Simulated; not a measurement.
## Formation energy and levels of the substitutional impurity Ga_In in In2O3 (R-3c)

Aim: at which Fermi levels does Ga_In in In2O3 (R-3c) change its charge? The model is a cell of 80 host atoms with 1 In taken out and 1 Ga put in.

Main program and level: unnamed code; place-levels on r2SCAN runs: charge-transition levels and formation energies with image-charge correction and potential alignment at the atomic sites; PAW set soft_1.

**What experiment says.**

“Fabrication and performance enhancement of an In2O3/BiVO4 heterojunction for N-butanol gas sensing applications” (2024, pmc:11650617) reports for In2O3, rhombohedral (corundum-type), from the matched diffraction card and hexagonal indexing, by UV-visible absorption, Tauc-type extrapolation (hydrothermally grown microspheres, annealed at 400 C): band gap (optical gap from linear extrapolation of the absorption edge) 3.08 eV [Tauc-type extrapolation of powder absorption edge; transition type (direct or indirect) …].

Most raw output is cut from this account.

In doubt: warnings of the run leave room for a lower electronic state (in some of the runs), so energies may not be the lowest and differences between runs may mislead.

## 1. Starting point

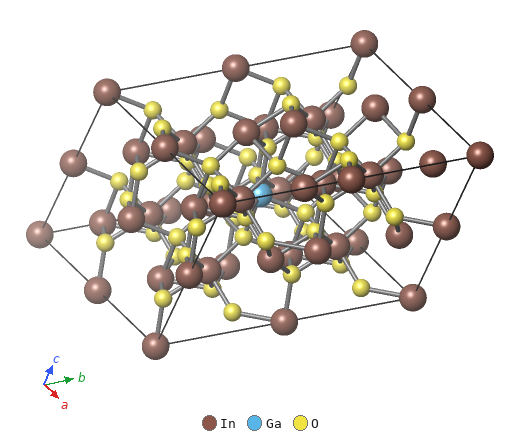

The cell as given, slightly off an axis (indium brown, gallium blue, oxygen yellow). Bonds to atoms that aren't drawn are left out. Some periodic images of atoms are drawn too.

The cell holds 80 atoms: 31 In, 1 Ga and 48 O. Its edges and angles: a = 11.607 Å, b = 11.607 Å, c = 11.607 Å, α = 56.7°, β = 56.7°, γ = 56.7°. It derives from In2O3 (space group R-3c). Nearest the centre at fractional (0.429, 0.429, 0.429): Ga2 at 0.00 Å, O50 at 2.13 Å, O28 at 2.13 Å, O19 at 2.13 Å, O27 at 2.26 Å, O16 at 2.26 Å, O45 at 2.26 Å, In1 at 3.12 Å.

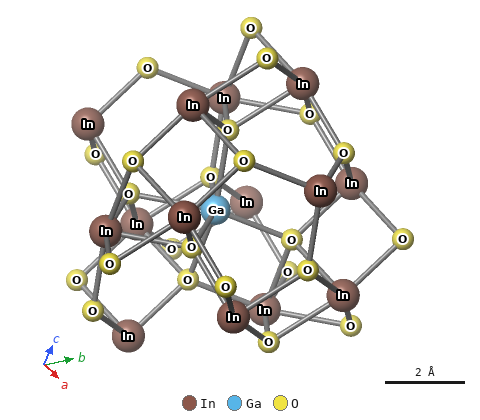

The atoms within 5 Å of the centre.

The host's dielectric constants go in as inputs: (5.22, 5.22, 4.98) for the electrons alone, (12.14, 12.14, 15.15) with the ions, computed on the host (DFPT, PBEsol, on the r2SCAN cell), and a cell off the functional's own equilibrium shifts the ionic part.

The cell's shortest repeat is 11.0 Å.

## 2. The runs of each charge state

A transition level is the Fermi level at which two charge states cost the same, so each charge needs its own total energy, at its own relaxed structure.

Random displacements of about 0.05 Å break the site symmetry at the start, so that the relaxation can reach a distorted minimum if there is one. Forces are taken at one point at (¼, ¼, ¼). The cell holds 1 electron more than the neutral one, with a uniform background that keeps it neutral on the whole. The electron count is odd, so at least one spin is unpaired; this run locks the moment at 1 μB.

The sampling was tested on the host first: at the k-points planned (1x1x1 shifted 0.25 0.25 0.25) its energy lies 0.006 eV an atom from the dense-mesh value, under the bound of 0.02 eV set for this test; that bounds the host's error, not the defect's.

One state's input; the others differ in charge, spin, start and seed, and in occupations where the table says so.

File qm1_M1.relax/input.yaml:

```yaml
crystal:
  lattice:
    - [5.50869548, 3.18044685, 9.70899349]
    - [-5.50869548, 3.18044685, 9.70899349]
    - [0.0, -6.36089361, 9.70899352]
  atoms:
    - { symbol: In, position: [0.32146711, 0.32146711, 0.32146711] }
    - { symbol: Ga, position: [0.42853289, 0.42853289, 0.42853289] }
[... 8 atom lines left out ...]
    - { symbol: In, position: [0.32146711, 0.32146711, 0.82146711] }
[... 4 atom lines left out ...]
    - { symbol: O, position: [0.375, 0.22670556, 0.52329444] }
[... 1 atom line left out ...]
    - { symbol: O, position: [0.47670556, 0.125, 0.77329444] }
    - { symbol: O, position: [0.27329444, 0.47670556, 0.625] }
[... 1 atom line left out ...]
    - { symbol: In, position: [0.32146711, 0.82146711, 0.32146711] }
[... 5 atom lines left out ...]
    - { symbol: O, position: [0.22670556, 0.52329444, 0.375] }
    - { symbol: O, position: [0.47670556, 0.625, 0.27329444] }
[... 1 atom line left out ...]
    - { symbol: O, position: [0.125, 0.77329444, 0.47670556] }
[... 3 atom lines left out ...]
    - { symbol: In, position: [0.07146711, 0.57146711, 0.57146711] }
[... 1 atom line left out ...]
    - { symbol: O, position: [0.375, 0.72670556, 0.52329444] }
[... 4 atom lines left out ...]
    - { symbol: In, position: [0.82146711, 0.32146711, 0.32146711] }
[... 3 atom lines left out ...]
    - { symbol: O, position: [0.52329444, 0.375, 0.22670556] }
[... 3 atom lines left out ...]
    - { symbol: O, position: [0.77329444, 0.47670556, 0.125] }
    - { symbol: O, position: [0.625, 0.27329444, 0.47670556] }
[... 3 atom lines left out ...]
    - { symbol: In, position: [0.57146711, 0.07146711, 0.57146711] }
    - { symbol: O, position: [0.52329444, 0.375, 0.72670556] }
[... 8 atom lines left out ...]
    - { symbol: In, position: [0.57146711, 0.57146711, 0.07146711] }
[... 2 atom lines left out ...]
    - { symbol: O, position: [0.72670556, 0.52329444, 0.375] }
[... 12 atom lines left out ...]
    - { symbol: O, position: [0.625, 0.77329444, 0.97670556] }
  host:
    repeats: [2, 2, 2]
    atoms:
      - { symbol: In, position: [0.64293421, 0.64293421, 0.64293421] }
      - { symbol: In, position: [0.85706579, 0.85706579, 0.85706579] }
      # ... 8 more atoms of the perfect host
total_charge: -1
basis:
  ecutwfc: 500
  xc_grid: 2
hamiltonian:
  xc: r2scan
  pseudopotentials: { kind: paw, paw: { folder: soft_1 } }
kpoints:
  mp_grid: { grid: [1, 1, 1], shift: [0.25, 0.25, 0.25] }
magnetization:
  spin_polarized: true
  initial_magnetization: 1
  spin_locking: { lock_magnetization: hard }
scf:
  occupations: { method: fixed }
  max_iter: 80
output:
  forces: true
  charged_corrections:
    epsilon: [5.22, 5.22, 4.98]
    static_epsilon: [12.14, 12.14, 15.15]
    defect_position: [0.428533, 0.428533, 0.428533]
relax:
  f_tol: 0.02
  max_steps: 80
  random_displacement: { amplitude: 0.05, seed: 2019 }
checkpoint:
  write: "../qm1_M1.relax.run"
  compress: false
  write_wavefunctions: true
  write_every: 100000
```

On the command line:

```bash
> dft run input.yaml --threads 8 --pin off --max-ram 15073MiB --backend cpu --events-out ev --progress --plain --runs-dir out
```

Defect states can disperse in a cell of this size, so the energy is taken again at a 2×2×2 shifted mesh, on the relaxed structure.

The run of this state that the levels use, under r2SCAN:

File qm1_M1.point/input.yaml:

```yaml
crystal:
  checkpoint: "../qm1_M1.relax.run"
  host: checkpoint
total_charge: -1
basis:
  ecutwfc: 500
  xc_grid: 2
hamiltonian:
  xc: r2scan
  pseudopotentials: { kind: paw, paw: { folder: soft_1 } }
kpoints:
  mp_grid: { grid: [2, 2, 2], shift: [0.5, 0.5, 0.5] }
magnetization:
  spin_polarized: true
  initial_magnetization: 1
  spin_locking: { lock_magnetization: hard }
scf:
  occupations: { method: fermi_dirac, width: 0.01 }
  max_iter: 80
output:
  forces: true
  eigenvalues: true
  charged_corrections:
    epsilon: [5.22, 5.22, 4.98]
    static_epsilon: [12.14, 12.14, 15.15]
    defect_position: [0.428533, 0.428533, 0.428533]
  eigenstates: { localisation: true }
  populations: true
  efg: {}
  band_densities: [{ bands: [v1, v1] }, { bands: [c1, c1] }]
  write_density: true
  write_potential: true
  volumetric_format: npy
checkpoint:
  read: "../qm1_M1.relax.run"
  write: "../qm1_M1.point.run"
  compress: false
  write_wavefunctions: false
  write_every: 100000
```

Relaxations under r2SCAN at one point at (¼, ¼, ¼); times on 8 threads of Arm Neoverse V1, shared host:

```csv
charge,moment (μB),occupations,outcome,steps,largest displacement against the far atoms (Å),time
−1,1,fixed,converged,5,0.17,5.5 min
0,0,fixed,converged,5,0.17,2.5 min
+1,1,fixed,converged,9,0.18,13 min
```

Single points under r2SCAN at a 2×2×2 shifted mesh; times on 8 threads of Arm Neoverse V1, shared host:

```csv
charge,moment (μB),occupations,outcome,time
−1,1,fermi-dirac,converged,5.4 min
0,0,fermi-dirac,converged,2.4 min
+1,1,fermi-dirac,converged,7.7 min
```

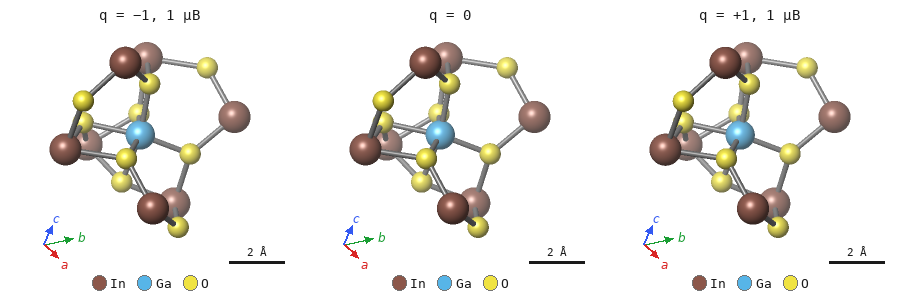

The structures near the centre after relaxation with r2SCAN, by charge.

Distances (Å) from Ga2 to the nearest atoms after relaxation with r2SCAN:

```csv
charge,moment (μB),1.,2.,3.,4.,5.,6.
−1,1,O 1.98,O 1.98,O 1.98,O 2.15,O 2.15,O 2.15
0,0,O 1.98,O 1.98,O 1.98,O 2.15,O 2.15,O 2.15
+1,1,O 1.97,O 1.98,O 1.98,O 2.14,O 2.14,O 2.14
```

## 3. place-levels, r2SCAN

A charged cell interacts with its images and the background, and its potential has another zero than the host's. place-levels removes the first by a point-charge model, screened by the static dielectric constant since the ions have relaxed around the charge, and the second by comparing potentials at atoms far from the defect.

The host is a run of the defect-free crystal in the same cutoffs, grids and k-points, so that basis and sampling errors cancel in part in the differences. The host is run in a cell of 10 atoms on a matching mesh. Its band edges are searched through the zone by a band path, so the gap is smaller than, or equal to, that on the mesh. Chemical potentials are energies per atom of In (body-centred tetragonal) and Ga (alpha-Ga (Cmce)), run with the same functional and cutoff.

File levels.point.yaml:

```yaml
host:
  run: host.point.run
states: [qm1_M1.point.run, q0.point.run, qp1_M1.point.run]
geometry_from:
  qm1_M1.point.run: qm1_M1.relax.run
  q0.point.run: q0.relax.run
  qp1_M1.point.run: qp1_M1.relax.run
  host.point.run: host.relax.run
chemical_potentials:
  In:
    energy: -5611.882005
    dataset: <sha256 of the dataset>
  Ga:
    energy: -3790.270342
    dataset: <sha256 of the dataset>
epsilon: [5.22, 5.22, 4.98]
static_epsilon: [12.14, 12.14, 15.15]
vertical:
  - { from: qm1_M1.point.run, to: qm1_M1.point_neutral.run }
  - { from: qp1_M1.point.run, to: qp1_M1.point_neutral.run }
```

On the command line:

```bash
> dft place-levels levels.point.yaml -- --threads 8 --pin off --max-ram 15073MiB
```

Run time: 0.42 s. Hardware: 8 threads of Arm Neoverse V1, shared host.

Levels between the charges placed, in eV above the valence top:

```csv
,gap (eV),(+1/0),(0/−1)
r2SCAN,1.80,0.00,1.81
```

Corrections by state:

```csv
charge,moment (μB),image terms and alignment (eV),band filling (eV),ε used,"over the lowest of its charge, as the program ranks them, band filling apart (eV)"
+1,1.0,-0.026,-0.095,"principal values (12.14, 12.14, 15.15)",0.000
0,0.0,0.000,-,-,0.000
−1,1.0,0.214,-1.257,"principal values (12.14, 12.14, 15.15)",0.000
```

The charged structures listed were also run neutral, and place-levels reads from each pair, by the potential or the spins, how wide the charge is by which they differ; that can be the carrier of either run.

```csv
charge,rms radius (Å),spread where it is widest against the cell (Å),wide from (Å),reading
+1,4.9,2.93,1.57,wide
−1,7.3,4.21,1.57,wide
```

The neutral runs of these pairs need not share the spin of the lowest neutral state, and very wide values only mean spread over the cell.

From the program's caveats on the states, each cut to its opening words:

- charge +1 (1 μB): it parts from the run at its places by a charge that spreads by about 2.9 Å along one vector (1.6 Å or more is wide), by its potential at epsilon [5.22, 5.22, [...]
- charge +1 (1 μB): a band-filling correction moves a carrier to the host's band edge, which changes its energy by -0.095 eV
- charge +1 (1 μB), −1 (1 μB): flagged: stability check not made
- charge −1 (1 μB): it parts from the run at its places by a charge that spreads by about 4.2 Å along one vector (1.6 Å or more is wide), by its potential at epsilon [5.22, 5.22, [...]
- charge −1 (1 μB): a band-filling correction moves a carrier to the host's band edge, which changes its energy by -1.257 eV
- charge −1 (1 μB): its moments are held at its close (magnetization.spin_locking), by a field of 0.490 eV a Bohr magneton, and its energy and levels are of the state that this [...]

The host's formation energy from the elements is -1.822 eV per atom; it sets how far the chemical potentials can move.

Formation energies (eV), In-rich (Δμ(In) = 0.00 eV, Δμ(O) = -3.04 eV, Δμ(Ga) = 0.00 eV):

```csv
charge,Fermi level at the valence top,at the conduction bottom
+1,-0.17,1.63
0,-0.17,-0.17
−1,1.65,-0.15
```

Formation energies (eV), O-rich (Δμ(O) = 0.00 eV, Δμ(In) = -4.56 eV, Δμ(Ga) = 0.00 eV):

```csv
charge,Fermi level at the valence top,at the conduction bottom
+1,-4.72,-2.92
0,-4.72,-4.72
−1,-2.91,-4.71
```

Charge transition levels, in eV, zero at the valence-band top of the host:

```csv
,conduction bottom,valence top
Ga_In,1.80,0.00
```

```csv
,level,energy (eV)
Ga_In,(+1/0),0.00
Ga_In,(0/−1),1.81
```

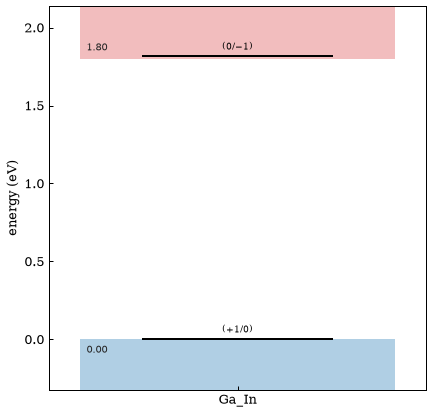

Charge transition levels. Shaded: valence and conduction bands.

## 4. Effect of the sampling

The relaxations' own energies give the levels at their sampling, for comparison.

File levels.relax_mesh.yaml:

```yaml
host:
  run: host.relax.run
states: [qm1_M1.relax.run, q0.relax.run, qp1_M1.relax.run]
chemical_potentials:
  In:
    energy: -5611.882005
    dataset: <sha256 of the dataset>
  Ga:
    energy: -3790.270342
    dataset: <sha256 of the dataset>
```

On the command line:

```bash
> dft place-levels levels.relax_mesh.yaml -- --threads 8 --pin off --max-ram 15073MiB
```

The job ended after 0.14 s (8 threads).

Levels between neighbouring charges, in eV above the valence top:

```csv
,gap (eV),(+1/0),(0/−1)
"one point at (¼, ¼, ¼)",1.80,0.00,1.81
a 2×2×2 shifted mesh,1.80,0.00,1.81
```

Going from one point at (¼, ¼, ¼) to a 2×2×2 shifted mesh moves formation energies against the elements by up to 0.01 eV; band-filling terms, which differ between samplings, are in these energies.

## 5. What came out

| Item | Value |
| --- | --- |
| gap of the host | 1.80 eV (r2SCAN) |
| level (plus 1/0) | 0.00 eV above the valence top (-0.09 eV above the valence top without the band-filling term) |
| level (0/minus 1) | 1.81 eV above the valence top, past the conduction bottom (3.07 eV above the valence top without the band-filling term) |
| lowest of the charges placed, just above the valence top (0.02 eV) | 0 |
| lowest of the charges placed, just below the conduction bottom (0.02 eV) | 0 |
| lowest formation energy at mid-gap of the charges run, In-rich | -0.17 eV |
| lowest formation energy at mid-gap of the charges run, O-rich | -4.72 eV |

Of the charges placed (−1, 0 and +1), 0 is the lowest from 0.02 eV above the valence top to 0.02 eV below the conduction bottom, a gap of 1.80 eV. States placed: +1 at 1 μB; 0 at 0 μB; −1 at 1 μB. Other spin states or structures, where not listed, weren't placed. The program finds carriers beyond a band edge of the host and adds a band-filling term at charge −1 (-1.26 eV) and +1 (-0.09 eV); steps to such a charge show no bound level, and a defect level inside a band would be read the same way. Ga is taken at its element; compounds, which aren't counted here, bound the chemical potentials and would shift these formation energies. The lowest formation energy (In-rich and O-rich) is negative across the gap, so the defect would form by itself: these chemical potentials lie beyond what competing compounds allow, or the host is unstable against it. Going from one point at (¼, ¼, ¼) to a 2×2×2 shifted mesh moves formation energies against the elements by up to 0.01 eV; band-filling terms, which differ between samplings, are in these energies. What this leaves open: r2SCAN makes the gap too small and tends to spread out bound carriers; where a gas molecule sets a chemical potential or the host's formation energy, its binding is uncorrected; spin–orbit coupling, which can matter with heavy atoms, is left out.

Computed beside measured:

| quantity | measured | r2SCAN |
| --- | --- | --- |
| band gap (least gap of the host; the measured gap is an optical one, which needn't be the least gap) (eV) | 3.08 | 1.80 (-1.28 eV) |

Measured values from pmc:11650617 (2024).

Verdict: The band gap is off by -1.28 eV. Local and semilocal functionals usually give gaps below the measured ones. An optical gap can lie under the band gap by the exciton's binding. Spin-orbit coupling, left out here, can change the gap with such heavy elements. Zero-point and thermal motion shift the measured gap.

[Logs are printed without paths, hosts, clocks, repeated set-up lines and the standing remarks that a program may print on its own settings, such as how far it seeks lower states.]

[Hosts, paths, dates, database ids (printed as entryN), source tags and the programs' standing remarks are cut or masked in the printed files.]

[Where a table of states has a column of steps, it counts the stored structures, which are thinned; the runs took as many ionic steps or more.]

[A defect's name tells the site on which it was built; relaxed atoms can leave that site.]

[For some hosts the program warned that the k-mesh of the response run may be too coarse for force constants and the static dielectric constant; such warnings are not shown here.]
